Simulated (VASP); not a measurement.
# NiI2: a series over U, part 2 of 3

Wanted: how far the results for NiI2 hang on the Hubbard correction. The start is a cell from a database of measured crystal structures.

VASP 6.6.1, plane waves and PAW; the level of theory is named at each step.

Still holding for the runs below: The cell holds one magnetic atom, so no antiferromagnetic order fits into it.

So far, largest spin moment in the PAW sphere (μB): step 2 (series over U, U 0, J 0) 1.21.

The database entry behind the starting cell differs from later determinations by our own check (an axis about 0.9 % short against later determinations), so it need not match the best structure at ambient conditions.

## 3. Series over U, U 1, J 0

This step: PBEsol, DFT+U (Ni d 1 eV), spin-polarised from a ferromagnetic start (one magnetic atom a cell); plane waves and PAW (I, Ni) (VASP 6.6.1).

INCAR reads:

```
SYSTEM = NiI2
PREC = Accurate
ENCUT = 350
EDIFF = 1E-06
NELM = 150
ISMEAR = 0
SIGMA = 0.05
LREAL = .FALSE.
ALGO = Normal
GGA = PS
NBANDS = 18
ISPIN = 2
MAGMOM = 0 0 1
LDAU = .TRUE.
LDAUTYPE = 2
LDAUL = -1 2
LDAUU = 0 1
LDAUJ = 0 0
LDAUPRINT = 1
LASPH = .TRUE.
LMAXMIX = 4
LORBIT = 11
LWAVE = .FALSE.
LCHARG = .FALSE.
KPAR = 2
AMIX = 0.2
BMIX = 1E-04
AMIX_MAG = 0.8
BMIX_MAG = 1E-04
NEDOS = 1200
```

POSCAR reads:

```
NiI2
1.0
    1.9460000000      1.1235236238      6.5446666667
   -1.9460000000      1.1235236238      6.5446666667
    0.0000000000     -2.2470472477      6.5446666667
I Ni
2 1
Direct
    0.7500000000      0.7500000000      0.7500000000
    0.2500000000      0.2500000000      0.2500000000
    0.0000000000      0.0000000000      0.0000000000
```

KPOINTS reads:

```
Automatic mesh
0
Gamma
5 5 5
0 0 0
```

Potentials, in the order of the species: I and Ni (PBE family, release 64).

Started as:

```bash
> mpirun -np 2 vasp_std
```

Output:

```text
[banner, memory and clock lines left out]
running    2 mpi-ranks, on    1 nodes
 distrk:  each k-point on    1 cores,    2 groups
 distr:  one band on    1 cores,    1 groups

 POSCAR found type information on POSCAR I Ni
 POSCAR found :  2 types and       3 ions
 [... a notice as in an earlier step ...]

 LDA part: xc-table for (Slater+PW92), standard interpolation
 POSCAR, INCAR and KPOINTS ok, starting setup
 FFT: planning ... GRIDC
 FFT: planning ... GRID_SOFT
 FFT: planning ... GRID
 WAVECAR not read
 entering main loop
       N       E                     dE             d eps       ncg     rms          rms(c)
DAV:   1     0.119116087851E+03    0.11912E+03   -0.76245E+03  1368   0.849E+02
DAV:   2    -0.351234761569E+00   -0.11947E+03   -0.11485E+03  1552   0.208E+02
DAV:   3    -0.942541515920E+01   -0.90742E+01   -0.89165E+01  1716   0.642E+01
DAV:   4    -0.965075492967E+01   -0.22534E+00   -0.22520E+00  1972   0.105E+01
DAV:   5    -0.965280190974E+01   -0.20470E-02   -0.20468E-02  1744   0.932E-01    0.119E+01
DAV:   6    -0.943033819683E+01    0.22246E+00   -0.60906E+00  1492   0.438E+01    0.936E+00
DAV:   7    -0.927461779876E+01    0.15572E+00   -0.10034E+00  1720   0.241E+01    0.600E+00
DAV:   8    -0.930596691648E+01   -0.31349E-01   -0.39535E-01  1744   0.126E+01    0.318E+00
DAV:   9    -0.932263369635E+01   -0.16667E-01   -0.82141E-02  1946   0.432E+00    0.237E+00
DAV:  10    -0.932810759549E+01   -0.54739E-02   -0.48708E-02  1484   0.499E+00    0.542E-01
DAV:  11    -0.932842653870E+01   -0.31894E-03   -0.79136E-03  1934   0.128E+00    0.188E-01
DAV:  12    -0.932854508197E+01   -0.11854E-03   -0.10513E-03  1658   0.522E-01    0.675E-02
DAV:  13    -0.932855285140E+01   -0.77694E-05   -0.50184E-05  1778   0.539E-02    0.414E-02
DAV:  14    -0.932855533494E+01   -0.24835E-05   -0.15785E-05  1642   0.555E-02    0.275E-02
DAV:  15    -0.932855787933E+01   -0.25444E-05   -0.12415E-05  1582   0.761E-02    0.923E-03
DAV:  16    -0.932855801103E+01   -0.13171E-06   -0.11891E-06   754   0.157E-02
   1 F= -.93285580E+01 E0= -.93283834E+01  d E =-.349286E-03  mag=     1.9948
```

It took 70 s on 2 MPI ranks of Intel Xeon Platinum 8259CL at 2.50GHz (Skylake/Cascade Lake), shared host; peak memory 0.6 GiB.

Parts of OUTCAR (step 3):

```text
The static configuration has the point symmetry D_3d.

 Found     19 irreducible k-points:

   NELECT =      24.0000    total number of electrons

atom =   3  type =  2  l = 2

 onsite density matrix

spin component  1

  0.9523 -0.0000 -0.0000  0.0130  0.0000
 -0.0000  0.9649 -0.0000  0.0000  0.0130
 -0.0000 -0.0000  0.9448 -0.0000 -0.0000
  0.0130  0.0000 -0.0000  0.9649  0.0000
  0.0000  0.0130 -0.0000  0.0000  0.9523

spin component  2

  0.7566 -0.0000 -0.0000 -0.2666  0.0000
 -0.0000  0.5229 -0.0000  0.0000 -0.2666
 -0.0000 -0.0000  0.9306 -0.0000 -0.0000
 -0.2666  0.0000 -0.0000  0.5229  0.0000
  0.0000 -0.2666 -0.0000  0.0000  0.7566

 occupancies and eigenvectors

  o =  0.3487  v =  0.0000  0.0000  0.0000  0.0000  0.0000  0.0000 -0.8371 -0.0000  0.0001 -0.5471      0.0000  0.0000  0.0000  0.0000  0.0000  0.0000  0.0000  0.0000  0.0000  0.0000
  o =  0.3487  v =  0.0000  0.0000  0.0000  0.0000  0.0000 -0.5471 -0.0001 -0.0000 -0.8371 -0.0000      0.0000  0.0000  0.0000  0.0000  0.0000  0.0000  0.0000  0.0000  0.0000  0.0000
  o =  0.9306  v =  0.0000  0.0000  0.0000  0.0000  0.0000 -0.0000  0.0000 -1.0000  0.0000 -0.0000      0.0000  0.0000  0.0000  0.0000  0.0000  0.0000  0.0000  0.0000  0.0000  0.0000
  o =  0.9309  v =  0.0000  0.0000  0.0000  0.0000  0.0000  0.0000  0.5471  0.0000 -0.0000 -0.8371      0.0000  0.0000  0.0000  0.0000  0.0000  0.0000  0.0000  0.0000  0.0000  0.0000
  o =  0.9309  v =  0.0000  0.0000  0.0000  0.0000  0.0000  0.8371 -0.0000 -0.0000 -0.5471  0.0000      0.0000  0.0000  0.0000  0.0000  0.0000  0.0000  0.0000  0.0000  0.0000  0.0000
  o =  0.9441  v =  0.0000  0.5316 -0.0000  0.0000 -0.8470  0.0000  0.0000  0.0000  0.0000  0.0000      0.0000  0.0000  0.0000  0.0000  0.0000  0.0000  0.0000  0.0000  0.0000  0.0000
  o =  0.9441  v = -0.8470  0.0000 -0.0000  0.5316  0.0000  0.0000  0.0000  0.0000  0.0000  0.0000      0.0000  0.0000  0.0000  0.0000  0.0000  0.0000  0.0000  0.0000  0.0000  0.0000
  o =  0.9448  v =  0.0000 -0.0000 -1.0000 -0.0000  0.0000  0.0000  0.0000  0.0000  0.0000  0.0000      0.0000  0.0000  0.0000  0.0000  0.0000  0.0000  0.0000  0.0000  0.0000  0.0000
  o =  0.9731  v =  0.0000  0.8470 -0.0000 -0.0000  0.5316  0.0000  0.0000  0.0000  0.0000  0.0000      0.0000  0.0000  0.0000  0.0000  0.0000  0.0000  0.0000  0.0000  0.0000  0.0000
  o =  0.9731  v =  0.5316  0.0000 -0.0000  0.8470  0.0000  0.0000  0.0000  0.0000  0.0000  0.0000      0.0000  0.0000  0.0000  0.0000  0.0000  0.0000  0.0000  0.0000  0.0000  0.0000

 E-fermi :   4.9504

 spin component 1
 k-point     1 :       0.0000    0.0000    0.0000
  band No.  band energies     occupation
    ...
      9       4.1143      1.00000
     10       4.2967      1.00000
     11       4.2967      1.00000
     12       4.7281      1.00000
     13       4.7281      1.00000
     14       8.2851      0.00000
     15       9.3141      0.00000
     16      11.2360      0.00000
     17      11.2360      0.00000
     18      12.9272      0.00000

 k-point     2 :       0.2000   -0.0000   -0.0000
  band No.  band energies     occupation
    ...
      9       2.9878      1.00000
     10       3.1943      1.00000
     11       3.8879      1.00000
     12       4.2799      1.00000
     13       4.4692      1.00000
     14       9.1158      0.00000
     15      10.1401      0.00000
     16      11.3917      0.00000
     17      11.9430      0.00000
     18      12.1163      0.00000

 k-point     3 :       0.4000   -0.0000   -0.0000
  band No.  band energies     occupation
    ...
      9       2.4393      1.00000
     10       2.8068      1.00000
     11       3.1224      1.00000
     12       3.7864      1.00000
     13       4.2327      1.00000
     14       8.2370      0.00000
     15       9.6687      0.00000
     16      11.1528      0.00000
     17      11.9414      0.00000
     18      12.6323      0.00000

 k-point     4 :       0.2000    0.2000   -0.0000
  band No.  band energies     occupation
    ...
      9       2.8823      1.00000
     10       3.1801      1.00000
     11       3.7718      1.00000
     12       4.4473      1.00000
     13       4.6236      1.00000
     14       9.0094      0.00000
     15       9.8468      0.00000
     16      11.3071      0.00000
     17      12.0851      0.00000
     18      12.5660      0.00000

  Total       -1.1576515     -1.1576515     -2.5174693      0.0000000      0.0000000      0.0000000
  in kB      -21.6035238    -21.6035238    -46.9797754      0.0000000      0.0000000      0.0000000
  external PRESSURE =     -30.0622743 kB  Pullay stress =       0.0000000 kB

 POSITION                                       TOTAL-FORCE (eV/Angst)
 -----------------------------------------------------------------------------------
      0.00000     -0.00000     14.72550        -0.000000      0.000000     -0.970080
      0.00000     -0.00000      4.90850        -0.000000     -0.000000      0.970080
      0.00000      0.00000      0.00000         0.000000     -0.000000      0.000000
 -----------------------------------------------------------------------------------
    total drift:                                0.000000      0.000000     -0.000000

  FREE ENERGIE OF THE ION-ELECTRON SYSTEM (eV)
  ---------------------------------------------------
  free  energy   TOTEN  =        -9.3285580110 eV

  energy  without entropy=       -9.3282087251  energy(sigma->0) =       -9.32838337

 total charge
# of ion       s       p       d       tot
------------------------------------------
    1        1.515   2.717   0.027   4.259
    2        1.515   2.717   0.027   4.259
    3        0.326   0.295   8.249   8.870
--------------------------------------------------
tot          3.356   5.729   8.303  17.387

 magnetization (x)
# of ion       s       p       d       tot
------------------------------------------
    1        0.012   0.223   0.002   0.237
    2        0.012   0.223   0.002   0.237
    3        0.000  -0.001   1.291   1.290
--------------------------------------------------
tot          0.023   0.446   1.294   1.763

[... 8 parts as in an earlier step ...]

[... 9 further parts left out ...]
```

The gap is read on the k-mesh alone, so it is an upper bound where the band edges lie off the mesh.

Numbers from this step:

| Item | Value |
| --- | --- |
| electronic cycles | 16 |
| free energy (TOTEN) | -9.329 eV |
| energy at zero smearing | -9.328 eV |
| Fermi energy | 4.950 eV |
| moment of the cell, from the last line of the log | 1.99 μB |
| metallic | no |
| gap on the k-mesh | 0.1071 eV |
| least direct gap on the k-mesh | 0.3238 eV |

Spin moment in the PAW sphere by atom:

| atom | spin moment in the PAW sphere (μB) |
| --- | --- |
| I1 | 0.24 |
| I2 | 0.24 |
| Ni3 | 1.29 |

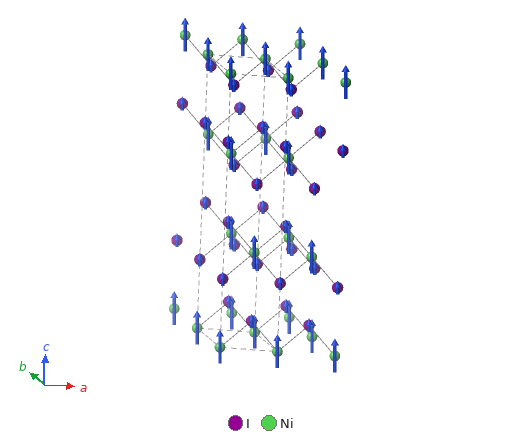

Spin moment in the PAW sphere as arrows, the longest 1.29 μB. Up and down stand for the sign. Arrows give size and sign along the axis of quantisation, drawn up and down the page. Each arrow also spans its atom, so small moments look longer than they are. Bonds to atoms that aren't drawn are left out. 2×2×1 conventional cells are drawn. Some periodic images of atoms are drawn too.

Force by atom:

| atom | x (eV/Å) | y (eV/Å) | z (eV/Å) | size |
| --- | --- | --- | --- | --- |
| I1 | 0.000 | 0.000 | -0.970 | 0.970 |
| I2 | 0.000 | 0.000 | 0.970 | 0.970 |
| Ni3 | 0.000 | 0.000 | 0.000 | 0.000 |

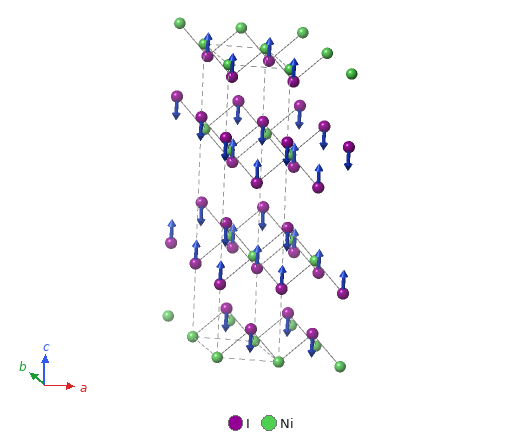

Force as arrows, the longest 0.970 eV/Å. Bonds to atoms that aren't drawn are left out. 2×2×1 conventional cells are drawn. Some periodic images of atoms are drawn too.

Energy at zero smearing: -9.32838 eV.

## 4. Series over U, U 5, J 0

This step: PBEsol, DFT+U (Ni d 5 eV), spin-polarised from a ferromagnetic start (one magnetic atom a cell); plane waves and PAW (I, Ni) (VASP 6.6.1).

Edit INCAR of step 3 so:

```diff
@@ -16,3 +16,3 @@
 LDAUL = -1 2
-LDAUU = 0 1
+LDAUU = 0 5
 LDAUJ = 0 0
```

POSCAR is that of step 3.

KPOINTS is that of step 3.

Started as:

```bash
> mpirun -np 2 vasp_std
```

Output:

```text
[... set-up lines as in an earlier step ...]
 entering main loop
       N       E                     dE             d eps       ncg     rms          rms(c)
DAV:   1     0.121453528409E+03    0.12145E+03   -0.77340E+03  1368   0.853E+02
DAV:   2     0.221323639020E+01   -0.11924E+03   -0.11547E+03  1612   0.208E+02
DAV:   3    -0.657011227259E+01   -0.87833E+01   -0.86524E+01  1672   0.649E+01
DAV:   4    -0.676192257551E+01   -0.19181E+00   -0.19173E+00  2018   0.975E+00
[...]
DAV:  17    -0.784045613341E+01   -0.81265E-05   -0.11517E-05  1810   0.640E-02    0.119E-02
DAV:  18    -0.784045822388E+01   -0.20905E-05   -0.66555E-06  1678   0.326E-02    0.497E-03
DAV:  19    -0.784045888880E+01   -0.66491E-06   -0.11835E-06   744   0.127E-02
   1 F= -.78404589E+01 E0= -.78404589E+01  d E =-.119669E-10  mag=     1.9999
```

It took 1.8 min on 2 MPI ranks; peak memory 0.6 GiB.

From OUTCAR (step 4):

```text
  Total       -0.6499602     -0.6499602     -1.7430027     -0.0000000      0.0000000      0.0000000
  in kB      -12.1292387    -12.1292387    -32.5270612     -0.0000000      0.0000000      0.0000000
  external PRESSURE =     -18.9285128 kB  Pullay stress =       0.0000000 kB

 POSITION                                       TOTAL-FORCE (eV/Angst)
 -----------------------------------------------------------------------------------
      0.00000     -0.00000     14.72550         0.000000      0.000000     -0.761946
      0.00000     -0.00000      4.90850         0.000000     -0.000000      0.761946
      0.00000      0.00000      0.00000         0.000000      0.000000      0.000000
 -----------------------------------------------------------------------------------
    total drift:                                0.000000      0.000000     -0.000000

  FREE ENERGIE OF THE ION-ELECTRON SYSTEM (eV)
  ---------------------------------------------------
  free  energy   TOTEN  =        -7.8404588888 eV

  energy  without entropy=       -7.8404588888  energy(sigma->0) =       -7.84045889

 magnetization (x)
# of ion       s       p       d       tot
------------------------------------------
    1        0.009   0.159   0.001   0.169
    2        0.009   0.159   0.001   0.169
    3        0.005   0.002   1.496   1.502
--------------------------------------------------
tot          0.022   0.319   1.498   1.840

[... 2 parts as in an earlier step ...]

[... 1 further part left out ...]
[key lines of the parts left out:]
E-fermi :   4.8412
```

Spin moment in the PAW sphere by atom:

| atom | spin moment in the PAW sphere (μB) |
| --- | --- |
| I1 | 0.17 |
| I2 | 0.17 |
| Ni3 | 1.50 |

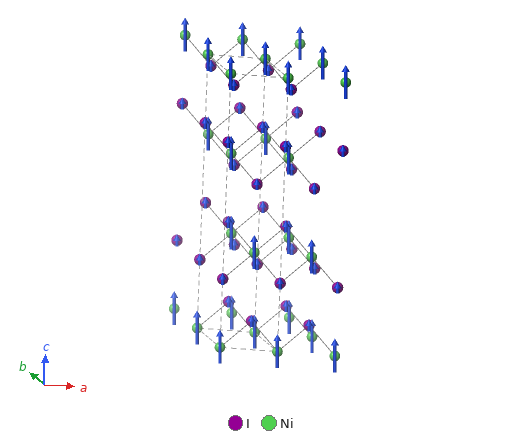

Spin moment in the PAW sphere as arrows, the longest 1.50 μB. Up and down stand for the sign. Arrows give size and sign along the axis of quantisation, drawn up and down the page. Each arrow also spans its atom, so small moments look longer than they are. Bonds to atoms that aren't drawn are left out. 2×2×1 conventional cells are drawn. Some periodic images of atoms are drawn too.

Energy at zero smearing: -7.84046 eV.

## 5. Series over U, U 6, J 0.9

This step: PBEsol, DFT+U (Ni d 6 eV), spin-polarised from a ferromagnetic start (one magnetic atom a cell); plane waves and PAW (I, Ni) (VASP 6.6.1).

Edit INCAR of step 4 so:

```diff
@@ -14,6 +14,6 @@
 LDAU = .TRUE.
-LDAUTYPE = 2
+LDAUTYPE = 4
 LDAUL = -1 2
-LDAUU = 0 5
-LDAUJ = 0 0
+LDAUU = 0 6
+LDAUJ = 0 0.9
 LDAUPRINT = 1
```

POSCAR is that of step 4.

KPOINTS is that of step 4.

Started as:

```bash
> mpirun -np 2 vasp_std
```

Output:

```text
[... set-up lines as in an earlier step ...]
 entering main loop
       N       E                     dE             d eps       ncg     rms          rms(c)
DAV:   1     0.121509298066E+03    0.12151E+03   -0.77370E+03  1368   0.853E+02
DAV:   2     0.232831906458E+01   -0.11918E+03   -0.11547E+03  1604   0.208E+02
DAV:   3    -0.647559484566E+01   -0.88039E+01   -0.86704E+01  1652   0.653E+01
DAV:   4    -0.666989397449E+01   -0.19430E+00   -0.19421E+00  2014   0.988E+00
[...]
DAV:  15    -0.758344311850E+01   -0.12459E-04   -0.41281E-05  1932   0.602E-02    0.265E-02
DAV:  16    -0.758345512564E+01   -0.12007E-04   -0.15175E-05  1810   0.649E-02    0.515E-03
DAV:  17    -0.758345586369E+01   -0.73805E-06   -0.35955E-06  1148   0.171E-02
   1 F= -.75834559E+01 E0= -.75834559E+01  d E =-.141719E-11  mag=     2.0000
```

Run time: 69 s. Hardware: 2 MPI ranks; peak memory 0.6 GiB; 2.1 min of CPU time.

From OUTCAR (step 5):

```text
  Total       -0.7688062     -0.7688062     -1.8757227      0.0000000      0.0000000      0.0000000
  in kB      -14.3470828    -14.3470828    -35.0038156      0.0000000      0.0000000      0.0000000
  external PRESSURE =     -21.2326604 kB  Pullay stress =       0.0000000 kB

 POSITION                                       TOTAL-FORCE (eV/Angst)
 -----------------------------------------------------------------------------------
      0.00000     -0.00000     14.72550        -0.000000      0.000000     -0.783980
      0.00000     -0.00000      4.90850        -0.000000     -0.000000      0.783980
      0.00000      0.00000      0.00000         0.000000      0.000000      0.000000
 -----------------------------------------------------------------------------------
    total drift:                                0.000000      0.000000     -0.000000

  FREE ENERGIE OF THE ION-ELECTRON SYSTEM (eV)
  ---------------------------------------------------
  free  energy   TOTEN  =        -7.5834558637 eV

  energy  without entropy=       -7.5834558637  energy(sigma->0) =       -7.58345586

 magnetization (x)
# of ion       s       p       d       tot
------------------------------------------
    1        0.005   0.159   0.002   0.165
    2        0.005   0.159   0.002   0.165
    3        0.001   0.002   1.486   1.489
--------------------------------------------------
tot          0.010   0.320   1.489   1.820

[... 2 parts as in an earlier step ...]

[... 1 further part left out ...]
[key lines of the parts left out:]
E-fermi :   4.9448
```

(Part 2 of 3 ends here.)

[Lines on the potential files, build, host, timing and source positions are cut from VASP's logs without a mark.]

[Logs are printed without paths, hosts, clocks, repeated set-up lines and the standing remarks that a program may print on its own settings, such as how far it seeks lower states.]

[Hosts, paths, dates, database ids (printed as entryN), source tags and the programs' standing remarks are cut or masked in the printed files.]

[Runs that stopped without an error message from VASP are left out.]

[In band tables of VASP the shares of atoms and orbitals are scaled to a sum of 1 inside the atoms' spheres.]
